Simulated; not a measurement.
# Bands by layer and vacuum level of bilayer VClO, part 4 of 4

Aim: the bands that angle-resolved photoemission would see on bilayer VClO, and the vacuum level.

DFT, PBEsol+U, plane-wave PAW, default files, scalar-relativistic.

So far, gap on the k-mesh (eV): step 3 (relaxing the atoms) 1.42.

### 4. Layer-resolved bands, DOS and potential (continued)

Shapes are the site's partial DOS without matrix elements, which overweights lines from ligand s bands. Emission peaks, by row:

| line | energy (eV) | height (%) |
| --- | --- | --- |
| Cl K-beta | -2.5 | 100 |
| Cl K-beta, E along x | -4.05 | 79.33 |
| Cl K-beta, E along y | -2.3 | 138.9 |
| Cl K-beta, E along z | -2.8 | 109.3 |
| Cl L2,3 | -14.5 | 100 |
| V L-alpha | -17.75 | 6.468 |
| V L-alpha | -4.5 | 48.68 |
| V L-alpha | -2.65 | 41.78 |
| V L-alpha | -0.6497 | 100 |
| O K | -4.55 | 100 |
| O K | -2.5 | 85.93 |
| O K | -0.4497 | 23.29 |
| O K, E along x | -4.7 | 95.57 |
| O K, E along x | -2.45 | 95.17 |
| O K, E along x | -0.3997 | 33.32 |
| O K, E along y | -5.6 | 116.9 |
| O K, E along y | -4.3 | 78.91 |
| O K, E along y | -2.65 | 67.25 |
| O K, E along y | -0.6997 | 7.78 |
| O K, E along z | -4.55 | 129.5 |
| O K, E along z | -2.5 | 98.05 |
| O K, E along z | -0.4997 | 30.09 |

The spectra weight each projected shell by its atomic cross section (Dirac–Hartree–Slater) and angular factor, for unpolarised light with the analyser at 54.7° from the beam. Broadening, on top of any smearing of the DOS itself: a Gaussian of 0.3 eV and a Lorentzian of 0.2 eV plus 0.03 times the binding energy (full widths), Fermi edge at 300 K. Each atom is damped by exp[−depth/(λ cos θ)], θ = 0° from the normal, λ from the universal curve. Curves are cut 10 eV under the photon energy, above any shell that the free atom's threshold puts out of reach, or at the lower edge of the window: 11.2 eV at 21.2 eV, 20.7 eV at 150 eV, 20.7 eV at 900 eV, 20.7 eV at 1486.7 eV and 20.7 eV at 8047.8 eV. A star in tables and legends marks shells that hold the states left over by the projection (0.6 % of the filled ones), a stand-in for orbitals that the files don't project on. Dipole terms alone, which is rough above 3 keV; no background, satellites or final-state effects.

Share of each shell in the spectrum's area (%), by photon energy:

| shell | 21.2 eV | 150 eV | 900 eV | 1486.7 eV | 8047.8 eV |
| --- | --- | --- | --- | --- | --- |
| Cl 3s | 0.0 | 7.4 | 25.4 | 34.0 | 62.0 |
| Cl 3p | 43.3 | 24.1 | 33.4 | 29.9 | 12.0 |
| V 4s | 0.0 | 0.3 | 1.1 | 1.5 | 3.7 |
| V 3d | 18.0 | 33.5 | 10.9 | 6.6 | 0.7 |
| O 2s | 0.0 | 11.9 | 22.2 | 23.3 | 20.7 |
| O 2p | 38.6 | 22.8 | 6.9 | 4.5 | 0.8 |

Cross sections used, in Mb an electron:

| shell | 21.2 eV | 150 eV | 900 eV | 1486.7 eV | 8047.8 eV |
| --- | --- | --- | --- | --- | --- |
| Cl 3s | - | 0.079 | 0.0035 | 0.0012 | 2.0e-5 |
| Cl 3p | 2.7 | 0.088 | 0.0016 | 3.8e-4 | 1.4e-6 |
| V 4s | 0.075 | 0.013 | 6.7e-4 | 2.5e-4 | 5.5e-6 |
| V 3d | 2.0 | 0.22 | 8.7e-4 | 1.4e-4 | 1.3e-7 |
| O 2s | - | 0.15 | 0.0034 | 9.4e-4 | 7.3e-6 |
| O 2p | 2.7 | 0.098 | 3.7e-4 | 6.3e-5 | 9.4e-8 |

Regions along c: top from 17.9 to 24.5 Å, middle from 11.4 to 16.7 Å.

The largest force component on a free atom is 0.061 eV/Å. The relaxation held a dispersion term that this run leaves out, so the two needn't agree; the term doesn't enter the levels.

### 5. A slab without images along the normal

Cutting the Coulomb interaction along the normal removes the images by another route.

Contents of input.yaml:

```yaml
crystal:
  lattice:
    - [3.2976042475, 0.0, 0.0]
    - [0.0, 3.7479997306, 0.0]
    - [0.0, 0.0, 28.097378]
  atoms:
    - { symbol: Cl, position: [0.5, 0.5, 0.7303349452] }
    - { symbol: V, position: [0.0, 0.5, 0.6698473925], spin: 2.0 }
    - { symbol: O, position: [0.0, 0.0, 0.6491867758] }
    - { symbol: O, position: [0.5, 0.5, 0.6246444612] }
    - { symbol: V, position: [0.5, 0.0, 0.6039957675], spin: 2.0 }
    - { symbol: Cl, position: [0.0, 0.0, 0.543820445] }
    - { symbol: Cl, position: [0.5, 0.5, 0.456179555] }
    - { symbol: V, position: [0.0, 0.5, 0.3960042325], spin: 2.0 }
    - { symbol: O, position: [0.0, 0.0, 0.3753555388] }
    - { symbol: O, position: [0.5, 0.5, 0.3508132242] }
    - { symbol: V, position: [0.5, 0.0, 0.3301526075], spin: 2.0 }
    - { symbol: Cl, position: [0.0, 0.0, 0.2696650548] }
  periodic: [true, true, false]
magnetization:
  spin_polarized: true
kpoints:
  mp_grid: { grid: [8, 8, 1] }
scf:
  occupations: { method: fermi_dirac, width: 0.02 }
  n_extra_bands: 12
hamiltonian:
  xc: pbesol
  pseudopotentials: { kind: paw }
  hubbard:
    projectors: ortho-atomic
    sites: [{ species: V, l: d, u_eff: 3.25 }]
output:
  forces: true
  write_potential: true
  volumetric_format: []
  dos:
    projected: true
    de: 0.05
    e_range: [-30, 12]
    method: { smearing: { sigma: 0.12, scheme: gaussian } }
```

The run is started by

```sh
$ dft run input.yaml --threads 4 --pin off --max-ram 14336MiB --backend cpu --events-out ev --progress --plain --runs-dir out
```

Numbers of over 12 decimals in the logs are rounded to 6 here.

The log of the run:

```text
Warning: crystal.periodic: the lattice vector that does not repeat stood 0.000° off the slab's normal, 28.097 Å along it as the deck builds it. The run solves the slab on a vector along the normal, 49.687 Å long, with every atom where it was (on the deck's vector they left 15.15 Å outside them, and the widest stretch free of ions among them is 2.46 Å). A fractional position that the run reports is one of the run's ce [...]
[...]
crystal.periodic: the lattice vector that does not repeat stood 0.000° off the slab's normal, 28.097 Å along it as the deck builds it. The run solves the slab on a vector along the normal, 49.687 Å long, with every atom where it was (on the deck's vector they left 15.15 Å outside them, and the widest stretch free of ions among them is 2.46 Å). A fractional position that the run reports is one of the run's cell, which [...]
[...]
Crystal: 12 atoms, lattice volume = 614.105 Å³
Basis set: ecut = 420 eV, 12129 PW (Γ), exchange–correlation on 48×54×720 points (8 copies of the dense FFT grid, shifted against one another)
Bands: 64, of which v1, the nominal top of the filled ones, is band 52 counted from 1 (51 counted from 0)
Symmetry: 8 space group operations
[...]
k-points: 25 of 64
[...]
Starting moments: Σ|m| = 8 μB on 4 of 12 sites
[...]
SCF iter   1: F=—  HF=-18033.250399 eV  |F-HF|=—  |Δ(HF+E_count)|=         —  Δρ=3.54e-2 (↑3.54e-2 ↓3.35e-2)  dr2=2.95e1  dr2_m=6.31e-1  M=8.000 μB ∫|m|=8.743 μB  β_m=0.30  ethr=3.10e-3  ⟨swp⟩=11.1  Hψ=18916  notcnv=0
[...]
SCF iter  19: F=-18031.062842 eV  HF=-18031.062842 eV  |F-HF|=2.72e-9  |Δ(HF+E_count)|=   5.42e-8  Δρ=2.17e-6 (↑2.14e-6 ↓2.17e-6)  dr2=3.08e-8  dr2_m=1.99e-8  M=8.000 μB ∫|m|=8.399 μB  ethr=9.62e-11  ⟨swp⟩=23.9  Hψ=32179  notcnv=0
SCF 1 converged in 19 iterations: F = -18031.062842 eV  dr2 = 3.08e-8
[...]
Symmetry: 4 space group operations
k-points: 25 of 64 (time reversal used)
[...]
SCF iter   4: F=-18031.062842 eV  HF=-18031.062842 eV  |F-HF|=3.69e-9  |Δ(HF+E_count)|=   2.07e-7  Δρ=4.91e-7 (↑4.91e-7 ↓2.72e-7)  dr2=4.49e-9  dr2_m=2.04e-10  M=8.000 μB ∫|m|=8.400 μB  ethr=9.62e-11  ⟨swp⟩=1.3  Hψ=6653  notcnv=0
[...]
SCF converged after 19 iterations
Magnetization: 8.0000 μB (56.0000 up, 48.0000 down)
Absolute magnetization: 8.3989 μB (∫|ρ↑−ρ↓|, with the PAW one-centre terms)
[...]
Per-site moments (μB) at R_I (Å): [(-0.011862, 0.976762), (1.529510, 0.809264), (-0.018197, 0.809264), (-0.018522, 0.809223), (1.528814, 0.809223), (-0.012049, 0.974168), (-0.012049, 0.974168), (1.528814, 0.809223), (-0.018522, 0.809223), (-0.018197, 0.809264), (1.529510, 0.809264), (-0.011862, 0.976762)]
Free energy (F): -18031.062842 eV
[...]
Internal energy: -18031.062842 eV  (E = F + TS)
E sigma→0 (E₀):  -18031.062842 eV
Fermi energy:    -5.823817 eV
[...]
--- Forces (eV/Å), atoms counted from 1 ---
  atom   1  Cl     0.00000000     0.00000000     0.06116558
  atom   2  V      0.00000000     0.00000000     0.05258712
  atom   3  O      0.00000000     0.00000000     0.01115336
  atom   4  O      0.00000000     0.00000000     0.00159703
  atom   5  V      0.00000000     0.00000000     0.02703162
  atom   6  Cl     0.00000000     0.00000000    -0.00205099
  atom   7  Cl     0.00000000     0.00000000     0.00205099
  atom   8  V      0.00000000     0.00000000    -0.02703162
  atom   9  O      0.00000000     0.00000000    -0.00159703
  atom  10  O      0.00000000     0.00000000    -0.01115336
  atom  11  V      0.00000000     0.00000000    -0.05258712
  atom  12  Cl     0.00000000     0.00000000    -0.06116558
  max |Σ_I F_I| component: 2.08e-17 eV/Å
--- Band table (eV; the first three rows and the last of 50) ---
  k-point 0 ↑: bands = [... 48 lower, -8.1974, -8.1644, -8.1622, -8.0836, -7.7398, -7.7397, -7.1513, -7.1504, ... 8 higher]
  k-point 1 ↑: bands = [... 48 lower, -8.2002, -8.1611, -7.7180, -7.6818, -7.6112, -7.6086, -7.1148, -7.1062, ... 8 higher]
  k-point 2 ↑: bands = [... 48 lower, -8.1836, -8.1743, -7.3122, -7.3069, -7.1702, -7.1618, -7.1505, -7.1337, ... 8 higher]
  k-point 24 ↓: bands = [... 48 lower, -3.8981, -3.8981, -3.8876, -3.8876, -2.3774, -2.3774, -2.3641, -2.3641, ... 8 higher]
  the weakly bound empty levels are not read free of the cell's end (hubbard_term)
Occupation matrices written to <dir>
```

Wall time 7.4 min (4 threads of Arm Neoverse V1, shared host); peak memory 5.4 GiB; 29 min of CPU time.

Numbers from this step:

```yaml
free_energy: -18031.0628 eV
fermi_energy: -5.824 eV
absolute_magnetization: 8.399 μB
```

The DOS has structure finer than the step of the table below, so its rows give means over 2 eV, whole bins alone (the curve runs from -20.7 to 2.68 eV). Peaks (eV: height): total -17.7: 11.2, -14.5: 15.3, -4.4: 13.9, -2.3: 19.6; Cl 3p -2.9: 9.57, -2.3: 12.1; O 2p -5.6: 5.61, -4.4: 6.30, -2.5: 6.27, -0.3: 1.65; V 3d -4.4: 2.67, -2.9: 2.19, -0.8: 6.39, 2.0: 4.08; V 4s -18.5: 0.642, -14.6: 0.742, -5.6: 0.290, -4.5: 0.260.

* holds the states left over by the projection beside any projected weight of its own. Table of DOS by E, zero at the valence-band maximum; means over each step; 7 of 8 lines; values in states/eV/cell:

| E (eV) | total | Cl 3p | O 2p | V 3d | V 4s | V 4p* | Cl 3s |
| --- | --- | --- | --- | --- | --- | --- | --- |
| -18 | 3.99 | 0.00384 | 0.0162 | 0.224 | 0.294 | 0.0444 | 0.00281 |
| -16 | 0.0696 | 1.7e-4 | 1.6e-4 | 8.6e-4 | 0.00625 | 1.9e-4 | 0.0612 |
| -14 | 3.93 | 0.0207 | 0.00595 | 0.0911 | 0.151 | 0.00996 | 3.62 |
| -12 | 0 | 0 | 0 | 0 | 0 | 0 | 0 |
| -10 | 0 | 0 | 0 | 0 | 0 | 0 | 0 |
| -8 | 0.0128 | 5.2e-4 | 0.00780 | 0.00354 | 8.6e-4 | 1.0e-4 | 0 |
| -6 | 4.08 | 0.276 | 2.69 | 0.869 | 0.153 | 0.0584 | 0.0181 |
| -4 | 10.6 | 4.14 | 4.21 | 1.83 | 0.164 | 0.124 | 0.0523 |
| -2 | 10.0 | 5.90 | 2.50 | 1.43 | 0.0510 | 0.100 | 0.0337 |
| 0 | 3.32 | 0.525 | 0.554 | 2.19 | 0.0242 | 0.0265 | 0.00297 |

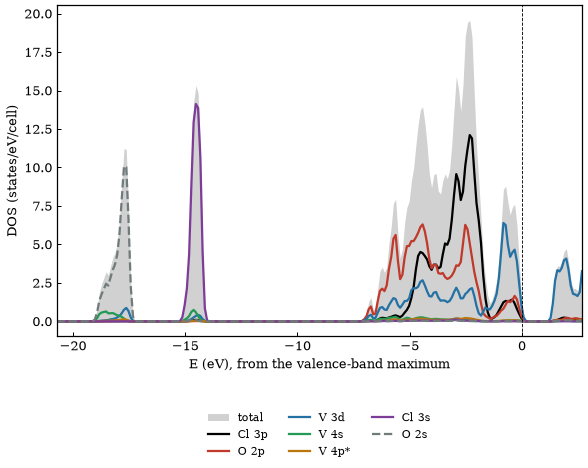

DOS against E.

Maxima picked by a test of local sharpness, so broad peaks and shoulders can be missing; peaks within 0.45 eV of a curve's cut are left out. Valence peaks, by row:

| photon energy (eV) | binding energy (eV) | height (% of the maximum within 13 eV) | main shell | its share (%) |
| --- | --- | --- | --- | --- |
| 21.2 | 4.4 | 55.73 | Cl 3p | 48.78 |
| 21.2 | 2.4 | 100 | Cl 3p | 73.53 |
| 21.2 | 0.6497 | 27.63 | Cl 3p | 40.3 |
| 150 | 17.85 | 28.26 | O 2s | 89.17 |
| 150 | 14.55 | 23.74 | Cl 3s | 86.23 |
| 150 | 4.4 | 69.89 | O 2p | 39.06 |
| 150 | 2.4 | 100 | Cl 3p | 54.38 |
| 150 | 0.6997 | 69.38 | V 3d | 78.45 |
| 600 | 17.85 | 50.81 | O 2s | 92.38 |
| 600 | 14.55 | 62.13 | Cl 3s | 92.74 |
| 600 | 4.35 | 52.14 | Cl 3p | 57.44 |
| 600 | 2.35 | 100 | Cl 3p | 80.28 |
| 600 | 0.6997 | 41.27 | V 3d | 63.52 |
| 1487 | 17.85 | 83.04 | O 2s | 90.73 |
| 1487 | 14.55 | 149.7 | Cl 3s | 95.32 |
| 1487 | 4.35 | 48.31 | Cl 3p | 67.14 |
| 1487 | 2.35 | 100 | Cl 3p | 86.68 |
| 1487 | 0.6997 | 29.33 | V 3d | 45.85 |
| 5950 | 17.8 | 194.4 | O 2s | 84.28 |
| 5950 | 14.55 | 588.8 | Cl 3s | 96.92 |
| 5950 | 4.4 | 51.91 | Cl 3p | 52.08 |
| 5950 | 2.4 | 90.59 | Cl 3p | 79.92 |
| 5950 | 0.6497 | 21.5 | Cl 3p | 51.26 |

The planar mean, electrostatic potential oscillates, so the rows of the table below give means over windows of 1.93 Å about each position, cut where the curve ends. Its maxima inside the range that stand out by 2 % of the span (Å: eV): 8.3: -0.0662, 10.2: -7.55, 12.0: -0.107, 14.1: 5.45, 16.0: -0.0866, 17.9: -7.59, 19.7: 0.0532. Its minima: 7.6: -3.75, 9.7: -8.78, 10.6: -8.73, 12.8: -3.77, 15.3: -3.83, 17.4: -8.82, 18.4: -8.80, 20.4: -3.74.

From the valence-band maximum. Planar mean, electrostatic potential against z; means over each step:

| z (Å) | planar mean, electrostatic potential (eV) |
| --- | --- |
| 0.96 | 6.52 |
| 2.90 | 6.52 |
| 4.83 | 6.51 |
| 6.76 | 2.51 |
| 8.69 | -3.54 |
| 10.62 | -7.30 |
| 12.55 | -1.69 |
| 14.48 | 1.85 |
| 16.41 | -3.67 |
| 18.34 | -7.23 |
| 20.27 | -1.55 |
| 22.20 | 6.01 |
| 24.13 | 6.52 |
| 26.06 | 6.52 |
| 27.99 | 6.52 |
| 29.92 | 6.52 |
| 31.85 | 6.52 |
| 33.78 | 6.52 |
| 35.71 | 6.52 |
| 37.64 | 6.52 |
| 39.57 | 6.52 |
| 41.50 | 6.52 |
| 43.43 | 6.52 |
| 45.36 | 6.52 |
| 47.29 | 6.52 |
| 49.22 | 6.52 |

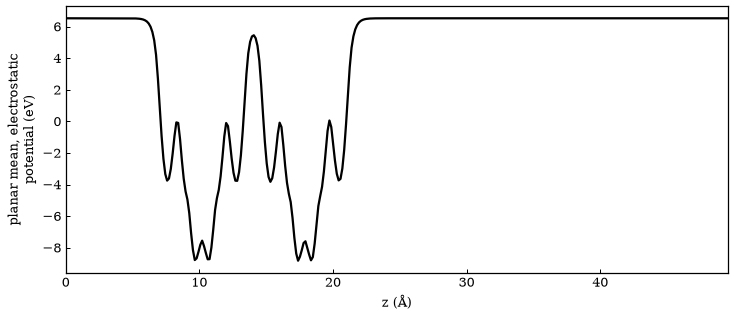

Planar mean, electrostatic potential, plotted against z.

Spectra as before, but with a recipe of its own (widths, and in some runs the light), which changes peak heights and what is resolved: Gaussian 0.2 eV, Lorentzian 0.1 eV plus 0.08 times the binding energy, linear light, analyser at 10°, emission 0° from the normal, Fermi edge at 300 K; some photon energies differ too.

Side by side:

| quantity | this run | base run | difference |
| --- | --- | --- | --- |
| ionisation potential, upper face (eV) | 6.524 | 6.5241 | -1.0e-4 |
| upper vacuum level less the lowest empty level (Kohn–Sham affinity) (eV) | 5.0992 | 5.0993 | -1.0e-4 |
| gap on the k-mesh (eV) | 1.4248 | 1.4248 | -6.2e-5 |

The ionisation potential, upper vacuum level less the lowest empty level (Kohn–Sham affinity) and gap on the k-mesh move by 0.00 eV at most against the base run, so this change doesn't matter for them.

### 6. Outcome

```
ionisation potential          : 6.52 eV
electron affinity (Kohn–Sham) : 5.10 eV
```

In words: The valence top of bilayer VClO lies 6.52 eV below the vacuum and the lowest empty level 5.10 eV. At 21.2 eV the valence spectrum has its highest listed peaks within 10.8 eV at 0.6 eV (V 3d), 2.4 eV (Cl 3p) and 4.4 eV (mixed, O 2p leading). At 1486.7 eV the valence spectrum has its highest listed peaks within 13 eV at 0.6 eV (V 3d), 2.4 eV (Cl 3p) and 4.4 eV (Cl 3p), and the deeper Cl 3s line at 14.5 eV is higher still. The shell named is the one with most of the intensity, cross sections included, not always the one with most states there. In the main run, from 1486.7 eV towards hard X-rays the Cl 3s share grows by 28 points, as its cross section falls more slowly with photon energy than those of the shells it gains on. With Coulomb interaction cut along the normal, the ionisation potential stays within 0.02 eV. The state is magnetic, reached from one typed start. The metal moments are parallel here, while many such compounds order antiferromagnetically, which changes gaps and band edges. The affinity uses the Kohn–Sham gap, which is too small, so the true affinity is lower and the true ionisation potential usually higher.

[Logs are printed without paths, hosts, clocks, repeated set-up lines and the standing remarks that a program may print on its own settings, such as how far it seeks lower states.]

[Hosts, paths, dates, database ids (printed as entryN), source tags and the programs' standing remarks are cut or masked in the printed files.]

[Maps of the electrostatic potential energy from the program leave out the sawtooth potential of an applied field or a dipole correction, so their vacuum need not be flat; work functions include it.]
